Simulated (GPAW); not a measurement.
## Cost against accuracy in the optics of BeTe

Aim: to see which settings the spectrum of BeTe depends on, and what each costs. The cell comes from an older database entry, whose edges can differ from later determinations, mostly by under a per cent.

Program: GPAW 26.7.0. Level of theory: DFT, RPBE, plane-wave PAW (GPAW data sets), scalar-relativistic, RPA, optical limit. Results are calculated unless marked as measured.

The database entry behind the starting cell differs from later determinations by our own check (an axis about 1.5 % short against later determinations), so it need not match the best structure at ambient conditions.

## Step 1: The structure

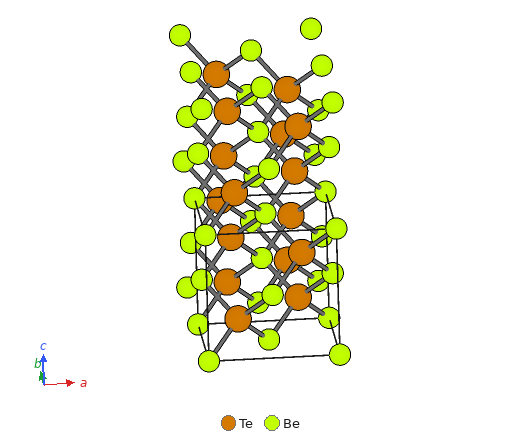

Start, viewed slightly off an axis; tellurium orange, beryllium green. 1×2×2 cells are drawn. This picture shows the conventional cell, with its axes. Bonds to atoms that aren't drawn are left out. Some periodic images of atoms are drawn too.

## Step 2: Ground state

First the ground state: is it a metal or has it a gap?

This step: DFT, RPBE, plane-wave PAW (GPAW data sets), scalar-relativistic, ground state (GPAW 26.7.0).

File gs.py:

```python
from ase import Atoms
from ase.dft.bandgap import bandgap
from gpaw import GPAW, PW, FermiDirac

atoms = Atoms(['Te', 'Be'],
              cell=[[0.00000000, 2.77000000, 2.77000000],
                    [2.77000000, 0.00000000, 2.77000000],
                    [2.77000000, 2.77000000, 0.00000000]],
              scaled_positions=[[0.75000000, 0.75000000, 0.75000000],
                                [0.00000000, 0.00000000, 0.00000000]],
              pbc=[True, True, True])
atoms.calc = GPAW(mode=PW(400), xc='RPBE', kpts={'size': (7, 7, 7), 'gamma': True},
                  occupations=FermiDirac(0.05), maxiter=150, txt='gs.txt')
print('energy (eV)', atoms.get_potential_energy())
print('Fermi level (eV)', atoms.calc.get_fermi_level())
print('valence electrons', atoms.calc.get_number_of_electrons())
print('gap (eV)', bandgap(atoms.calc, output=None)[0])
print('direct gap (eV)', bandgap(atoms.calc, direct=True, output=None)[0])
atoms.calc.write('gs.gpw')
```

On the command line:

```
$ OMP_NUM_THREADS=1 python gs.py
```

Numbers of over 12 decimals in the logs are rounded to 6 here.

Output:

```text
__  _  _
 | _ |_)|_||  |
 |__||  | ||/\| - 26.7.0

Versions:
  Python: 3.12.14
  ASE:    3.29.0
  Numpy:  2.5.5
  Scipy:  1.18.1
  Libxc:  7.0.0

Input parameters:
  mode=PW(ecut=400.0),
  kpts=MonkhorstPack(size=(7, 7, 7), gamma=True),
  maxiter=150,
  occupations=Occupations(name='fermi-dirac', width=0.05, fixmagmom=False),
  xc=XC(name='RPBE')

Diagonalizing LCAO Hamiltonian
Converting LCAO to pw mode

[...]
|          6 |         9.263 |     0.000 |
|          7 |         9.952 |     0.000 |

Gap: 1.995 eV
Transition (v -> c):
  (s=0, k=0, n=3, [0.00, 0.00, 0.00]) -> (s=0, k=16, n=4, [0.43, 0.43, 0.00])
Direct/indirect transitions are different
Direct gap: 3.606 eV
Transition at: (s=0, k=0, n=3, [0.00, 0.00, 0.00])

--- standard output ---
energy (eV) -6.940017
Fermi level (eV) 6.608706
valence electrons 8.0
gap (eV) 1.995172
direct gap (eV) 3.606394
[key lines of the parts left out:]
Converged in 9 steps
Free energy:      -6.940017
dipole moment: (-0.404984, -0.404984, -0.404984)  # |e|*Ang
```

Run time: 3 s. Hardware: 1 thread of Arm Neoverse V2, shared host; peak memory 0.12 GiB.

This step gave:

* energy: -6.940 eV
* Fermi energy: 6.609 eV
* gap on the k-mesh: 1.995 eV
* direct gap on the mesh: 3.606 eV
* electrons: 8

There is a gap, 2.00 eV on this mesh (points off the mesh can give less), so no carriers' term is needed.

## Step 3: Bands for the response

The response needs many more empty bands than the density does.

This step: DFT, RPBE, plane-wave PAW (GPAW data sets), scalar-relativistic, bands at fixed density (GPAW 26.7.0).

File nscf.py:

```python
from ase.dft.bandgap import bandgap
from gpaw import GPAW, FermiDirac

calc = GPAW('gs.gpw').fixed_density(kpts={'size': (16, 16, 16), 'gamma': True}, nbands=22, convergence={'bands': 16},
                                    occupations=FermiDirac(0.001), txt='nscf.txt')
print('gap (eV)', bandgap(calc, output=None)[0])
print('direct gap (eV)', bandgap(calc, direct=True, output=None)[0])
calc.write('full.gpw', mode='all')
```

On the command line:

```
$ OMP_NUM_THREADS=1 python nscf.py
```

Output:

```text
Diagonalizing LCAO Hamiltonian
Converting LCAO to pw mode
convergence criteria:
- Maximum integral of absolute [eigenst]ate change: 4e-08 eV^2 / valence electron
maximum number of iterations: 150

SCF iterations
|iter     |      energy | eigst |  dens |
|iter:   1||             | +2.75 |       |
|iter:   2||             | +1.37 |       |
|iter:   3||             | -0.66 |       |
[...]
|iter:   7||             | -6.42 |       |
|iter:   8||             | -7.31 |       |
|iter:   9||             | -8.13c|       |
SCF steps: 9
  __  _  _
 | _ |_)|_||  |
 |__||  | ||/\| - 26.7.0

Versions:
  Python: 3.12.14
  ASE:    3.29.0
  Numpy:  2.5.5
  Scipy:  1.18.1
  Libxc:  7.0.0

Input parameters:
  mode=PW(ecut=400.0),
  convergence={'bands': 16},
  gpts=array([20, 20, 20]),
  kpts=MonkhorstPack(size=(16, 16, 16), gamma=True),
  maxiter=150,
  nbands=22,
  occupations=Occupations(name='fermi-dirac', width=0.001, fixmagmom=False),
  parallel={},
  xc=XC(name='RPBE')

--- standard output ---
gap (eV) 1.939781
direct gap (eV) 3.606394
```

Elapsed: 30 s, on 1 thread; peak memory 0.19 GiB.

Read-outs, printed or worked out from the files:

```
gap on the k-mesh : 1.940 eV
```

## Step 4: Dielectric function, RPA

Transitions between filled and empty bands, summed over the zone, give the optical response, so mesh, band count and broadening shape it.

The induced potential is part of this response.

This step: DFT, RPBE, plane-wave PAW (GPAW data sets), scalar-relativistic, RPA, optical limit (GPAW 26.7.0).

File df.py:

```python
from gpaw.response.df import DielectricFunction

df = DielectricFunction('full.gpw', frequencies={'type': 'nonlinear', 'domega0': 0.03, 'omega2': 8},
                        ecut=50,
                        eta=0.1,
                        nbands=16,
                        txt='df.txt')
for direction in ['x']:
    df.get_dielectric_function(xc='RPA', direction=direction, filename=f'df_{direction}.csv')
```

On the command line:

```
$ OMP_NUM_THREADS=1 python df.py
```

Output:

```text
Using integrator: PointIntegrator
NonLinearFrequencyDescriptor(from 0.000 to 37.517 eV, 426 points)
Nonperiodic BCs:  [False False False]
Using integrator: PointIntegrator
NonLinearFrequencyDescriptor(from 0.000 to 37.517 eV, 426 points)
Nonperiodic BCs:  [False False False]

Calculating chi0 body with:
    Ground state adapter containing:
    Number of spins: 1
    Number of kpoints: 4096
    Number of irreducible kpoints: 145
    Number of completely occupied states: 4
    Number of partially occupied states: 4

    Linear response parametrization:
    q_c: [0.0, 0.0, 0.0]
[...]
Calculating chi0 optical extensions with:
    Ground state adapter containing:
    Number of spins: 1
    Number of kpoints: 4096
    Number of irreducible kpoints: 145
    Number of completely occupied states: 4
    Number of partially occupied states: 4

    Linear response parametrization:
    Number of frequency points: 426
    Planewave cutoff: 50.0
    Number of bands: 16
    Number of planewaves: 27
    Broadening (eta): 0.1
Integrating chi0 head and wings.

Symmetries of q_c:
    Direct symmetries (Uq -> q): 24
    Indirect symmetries (TUq -> q): 24
In total 48 allowed symmetries.

145 groups of equivalent kpoints. 96.4599609375% reduction.

Integral kind: spectral function wings
```

The job ended after 4.5 s (1 thread; peak memory 0.19 GiB).

This step gave:

| Item | Value |
| --- | --- |
| electronic dielectric constant ε∞, mean over x, y and z (by symmetry where fewer were run) | 6.903 |
| main peak of Im epsilon, first axis | 5.529 eV |

The Im ε, E ∥ x has structure finer than the step of the table below, so its rows give means over 1 eV, whole bins alone (the curve runs from 0 to 15.0 eV). Peaks (eV: height): 5.2: 22.6, 5.5: 23.1.

Values under the direct gap are tails of Lorentzian lines. Table of Im ε, E ∥ x by photon energy; means over each step:

| photon energy (eV) | Im ε, E ∥ x |
| --- | --- |
| 1 | 0.0429 |
| 2 | 0.114 |
| 3 | 0.369 |
| 4 | 4.84 |
| 5 | 16.5 |
| 6 | 12.5 |
| 7 | 6.98 |
| 8 | 3.78 |
| 9 | 2.51 |
| 10 | 1.97 |
| 11 | 1.37 |
| 12 | 1.06 |
| 13 | 0.832 |
| 14 | 0.680 |

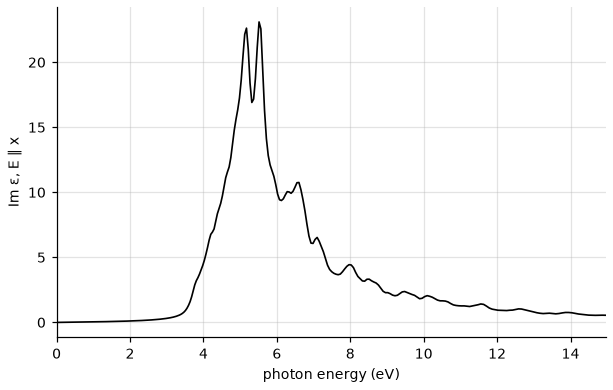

Im ε, E ∥ x against photon energy.

## Step 5: Broadening, 0.5 eV

The broadening is typed; it stands in for lifetimes and for the finite mesh, and it sets peak heights.

df.py: that of step 4 with these lines changed.

```diff
@@ -4,3 +4,3 @@
                         ecut=50,
-                        eta=0.1,
+                        eta=0.5,
                         nbands=16,
```

On the command line:

```
$ OMP_NUM_THREADS=1 python df.py
```

Output:

```text
Using integrator: PointIntegrator
NonLinearFrequencyDescriptor(from 0.000 to 37.517 eV, 426 points)
Nonperiodic BCs:  [False False False]
Using integrator: PointIntegrator
NonLinearFrequencyDescriptor(from 0.000 to 37.517 eV, 426 points)
Nonperiodic BCs:  [False False False]

Calculating chi0 body with:
    Ground state adapter containing:
    Number of spins: 1
    Number of kpoints: 4096
    Number of irreducible kpoints: 145
    Number of completely occupied states: 4
    Number of partially occupied states: 4

    Linear response parametrization:
    q_c: [0.0, 0.0, 0.0]
[...]
Calculating chi0 optical extensions with:
    Ground state adapter containing:
    Number of spins: 1
    Number of kpoints: 4096
    Number of irreducible kpoints: 145
    Number of completely occupied states: 4
    Number of partially occupied states: 4

    Linear response parametrization:
    Number of frequency points: 426
    Planewave cutoff: 50.0
    Number of bands: 16
    Number of planewaves: 27
    Broadening (eta): 0.5
Integrating chi0 head and wings.

Symmetries of q_c:
    Direct symmetries (Uq -> q): 24
    Indirect symmetries (TUq -> q): 24
In total 48 allowed symmetries.

145 groups of equivalent kpoints. 96.4599609375% reduction.

Integral kind: spectral function wings
```

The job ended after 4.5 s (1 thread; peak memory 0.19 GiB).

Read-outs, printed or worked out from the files:

| Item | Value |
| --- | --- |
| electronic dielectric constant ε∞, mean over x, y and z (by symmetry where fewer were run) | 6.857 |
| main peak of Im epsilon, first axis | 5.322 eV |

The Im ε has structure finer than the step of the table below, so its rows give means over 1 eV, whole bins alone (the curve runs from 0 to 15.0 eV). Peaks (eV: height): base run 5.2: 22.6, 5.5: 23.1; broadening, 0.5 eV 5.3: 13.6.

The runs together. Im ε against photon energy; means over each step:

| photon energy (eV) | base run | broadening, 0.5 eV |
| --- | --- | --- |
| 1 | 0.0429 | 0.210 |
| 2 | 0.114 | 0.549 |
| 3 | 0.369 | 1.51 |
| 4 | 4.84 | 5.44 |
| 5 | 16.5 | 12.1 |
| 6 | 12.5 | 10.8 |
| 7 | 6.98 | 6.71 |
| 8 | 3.78 | 4.10 |
| 9 | 2.51 | 2.79 |
| 10 | 1.97 | 2.07 |
| 11 | 1.37 | 1.53 |
| 12 | 1.06 | 1.18 |
| 13 | 0.832 | 0.921 |
| 14 | 0.680 | 0.747 |

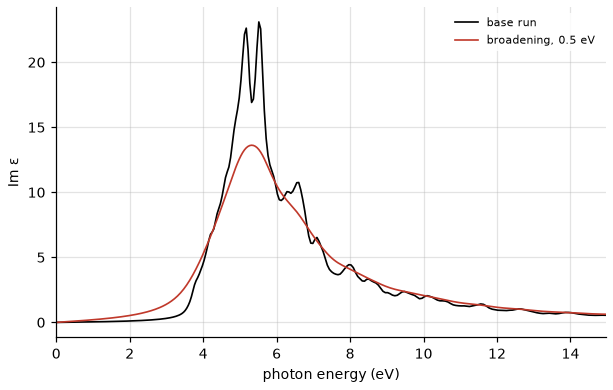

Im ε against photon energy.

ε∞ goes from 6.90 to 6.86 and the main peak goes from 5.53 to 5.32 eV, at about the same cost with the bands' step included (this step alone took 4.5 s, against 4.5 s).

## Step 6: Long-range kernel, α = 0.8 with scissors of 1 eV

The long-range kernel −α/q² adds an attraction of electron and hole with one typed parameter; it suits continuum excitons, not bound series.

This step: DFT, RPBE, plane-wave PAW (GPAW data sets), scalar-relativistic, linear-response TDDFT with the long-range kernel, α = 0.8, optical limit (GPAW 26.7.0).

File df.py:

```python
from gpaw.response.df import DielectricFunction

df = DielectricFunction('full.gpw', frequencies={'type': 'nonlinear', 'domega0': 0.03, 'omega2': 8},
                        ecut=50,
                        eta=0.1,
                        nbands=16,
                        eshift=1,
                        txt='df.txt')
for direction in ['x']:
    df.get_dielectric_function(xc='LR0.8', direction=direction, filename=f'df_{direction}.csv')
```

On the command line:

```
$ OMP_NUM_THREADS=1 python df.py
```

Output:

```text
Using integrator: PointIntegrator
NonLinearFrequencyDescriptor(from 0.000 to 37.517 eV, 426 points)
Nonperiodic BCs:  [False False False]
Using integrator: PointIntegrator
NonLinearFrequencyDescriptor(from 0.000 to 37.517 eV, 426 points)
Nonperiodic BCs:  [False False False]

Calculating chi0 body with:
    Ground state adapter containing:
    Number of spins: 1
    Number of kpoints: 4096
    Number of irreducible kpoints: 145
    Number of completely occupied states: 4
    Number of partially occupied states: 4

    Linear response parametrization:
    q_c: [0.0, 0.0, 0.0]
[...]
Calculating chi0 optical extensions with:
    Ground state adapter containing:
    Number of spins: 1
    Number of kpoints: 4096
    Number of irreducible kpoints: 145
    Number of completely occupied states: 4
    Number of partially occupied states: 4

    Linear response parametrization:
    Number of frequency points: 426
    Planewave cutoff: 50.0
    Number of bands: 16
    Number of planewaves: 27
    Broadening (eta): 0.1
Integrating chi0 head and wings.

Symmetries of q_c:
    Direct symmetries (Uq -> q): 24
    Indirect symmetries (TUq -> q): 24
In total 48 allowed symmetries.

145 groups of equivalent kpoints. 96.4599609375% reduction.

Integral kind: spectral function wings
```

Elapsed: 4.5 s, on 1 thread; peak memory 0.19 GiB.

Read-outs, printed or worked out from the files:

| Property | Result |
| --- | --- |
| electronic dielectric constant ε∞, mean over x, y and z (by symmetry where fewer were run) | 8.533 |
| main peak of Im epsilon, first axis | 4.960 eV |

The Im ε has structure finer than the step of the table below, so its rows give means over 1 eV, whole bins alone (the curve runs from 0 to 15.0 eV). Peaks (eV: height): base run 5.2: 22.6, 5.5: 23.1; long-range kernel, α = 0.8 with scissors of 1 eV 5.0: 42.6.

The runs together. Table of Im ε by photon energy; means over each step:

| photon energy (eV) | base run | long-range kernel, α = 0.8 with scissors of 1 eV |
| --- | --- | --- |
| 1 | 0.0429 | 0.0558 |
| 2 | 0.114 | 0.145 |
| 3 | 0.369 | 0.376 |
| 4 | 4.84 | 2.33 |
| 5 | 16.5 | 32.5 |
| 6 | 12.5 | 13.9 |
| 7 | 6.98 | 5.22 |
| 8 | 3.78 | 3.32 |
| 9 | 2.51 | 2.34 |
| 10 | 1.97 | 1.68 |
| 11 | 1.37 | 1.42 |
| 12 | 1.06 | 1.03 |
| 13 | 0.832 | 0.836 |
| 14 | 0.680 | 0.677 |

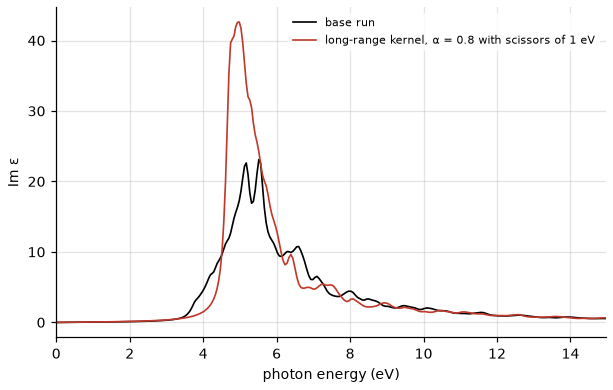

Im ε against photon energy.

ε∞ goes from 6.90 to 8.53 and the main peak, at 5.53 eV before, now lies at 4.96 eV, at about the same cost with the bands' step included (this step alone took 4.5 s, against 4.5 s). Kernel and scissors change together here, so their effects are mixed.

## Step 7: Local-field cutoff, 100 eV

The size of the dielectric matrix is changed.

This step: DFT, RPBE, plane-wave PAW (GPAW data sets), scalar-relativistic, RPA, optical limit (GPAW 26.7.0).

File df.py:

```python
from gpaw.response.df import DielectricFunction

df = DielectricFunction('full.gpw', frequencies={'type': 'nonlinear', 'domega0': 0.03, 'omega2': 8},
                        ecut=100,
                        eta=0.1,
                        nbands=16,
                        txt='df.txt')
for direction in ['x']:
    df.get_dielectric_function(xc='RPA', direction=direction, filename=f'df_{direction}.csv')
```

On the command line:

```
$ OMP_NUM_THREADS=1 python df.py
```

Output:

```text
Using integrator: PointIntegrator
NonLinearFrequencyDescriptor(from 0.000 to 37.517 eV, 426 points)
Nonperiodic BCs:  [False False False]
Using integrator: PointIntegrator
NonLinearFrequencyDescriptor(from 0.000 to 37.517 eV, 426 points)
Nonperiodic BCs:  [False False False]

Calculating chi0 body with:
    Ground state adapter containing:
    Number of spins: 1
    Number of kpoints: 4096
    Number of irreducible kpoints: 145
    Number of completely occupied states: 4
    Number of partially occupied states: 4

    Linear response parametrization:
    q_c: [0.0, 0.0, 0.0]
[...]
Calculating chi0 optical extensions with:
    Ground state adapter containing:
    Number of spins: 1
    Number of kpoints: 4096
    Number of irreducible kpoints: 145
    Number of completely occupied states: 4
    Number of partially occupied states: 4

    Linear response parametrization:
    Number of frequency points: 426
    Planewave cutoff: 100.0
    Number of bands: 16
    Number of planewaves: 113
    Broadening (eta): 0.1
Integrating chi0 head and wings.

Symmetries of q_c:
    Direct symmetries (Uq -> q): 24
    Indirect symmetries (TUq -> q): 24
In total 48 allowed symmetries.

145 groups of equivalent kpoints. 96.4599609375% reduction.

Integral kind: spectral function wings
```

The job ended after 7.1 s (1 thread; peak memory 0.42 GiB).

This step gave:

| Property | Result |
| --- | --- |
| electronic dielectric constant ε∞, mean over x, y and z (by symmetry where fewer were run) | 6.734 |
| main peak of Im epsilon, first axis | 5.542 eV |

The Im ε has structure finer than the step of the table below, so its rows give means over 1 eV, whole bins alone (the curve runs from 0 to 15.0 eV). Peaks (eV: height): base run 5.2: 22.6, 5.5: 23.1; local-field cutoff, 100 eV 5.2: 21.4, 5.6: 22.4.

The runs together. The Im ε by photon energy; means over each step:

| photon energy (eV) | base run | local-field cutoff, 100 eV |
| --- | --- | --- |
| 1 | 0.0429 | 0.0407 |
| 2 | 0.114 | 0.108 |
| 3 | 0.369 | 0.344 |
| 4 | 4.84 | 4.41 |
| 5 | 16.5 | 15.3 |
| 6 | 12.5 | 12.5 |
| 7 | 6.98 | 7.24 |
| 8 | 3.78 | 3.91 |
| 9 | 2.51 | 2.62 |
| 10 | 1.97 | 2.04 |
| 11 | 1.37 | 1.41 |
| 12 | 1.06 | 1.11 |
| 13 | 0.832 | 0.863 |
| 14 | 0.680 | 0.703 |

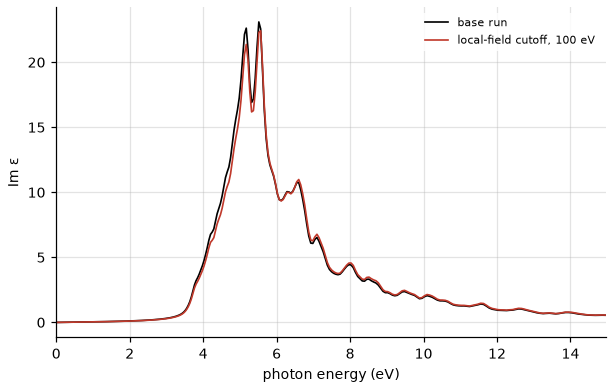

Im ε against photon energy.

ε∞ goes from 6.90 to 6.73 and the main peak goes from 5.53 to 5.54 eV, at about the same cost with the bands' step included (this step alone took 7.1 s, against 4.5 s).

(Part 1 of 2 ends here.)

[Machine, clock and banner lines and Python warnings are left out of the logs.]

[Logs are printed without paths, hosts, clocks, repeated set-up lines and the standing remarks that a program may print on its own settings, such as how far it seeks lower states.]

[Hosts, paths, dates, database ids (printed as entryN), source tags and the programs' standing remarks are cut or masked in the printed files.]
